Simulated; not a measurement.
# How much light InP reflects

InP in the cubic space group F4̄3m, with a = 5.861 Å. The run used PBE, for independent particles, on a mesh of 8 × 8 × 8 k-points, with Gaussian lines of 0.17 eV full width. The curve follows from the dielectric function.

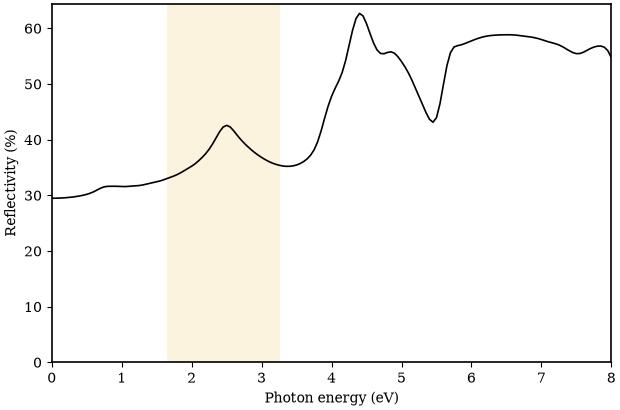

At normal incidence a surface in air reflects 29.5 % of light far below the gap, as long as the ions hold still. In the range shown reflectivity peaks at 4.4 eV with 63 %. Visible light is shaded.

Small bumps, above all near the onset, can be left over from the k-mesh. The attraction between electron and hole is left out; it would move strength to lower energies. Local fields are left out too. Since PBE tends to underestimate gaps, a measured spectrum probably starts at higher energy, and what the run absorbs below the true gap is an error of the functional. Spin–orbit coupling, sizeable for In, isn't included.

Unless a measurement is named, the values are calculated.

The run (SCF and optical response, PBE, InP, 2 atoms, k-mesh 7×7×7, cutoff 420 eV, dense mesh 8×8×8) took 9.9 s on 4 threads of Intel Xeon at 2.50GHz (Skylake/Cascade Lake), shared host.
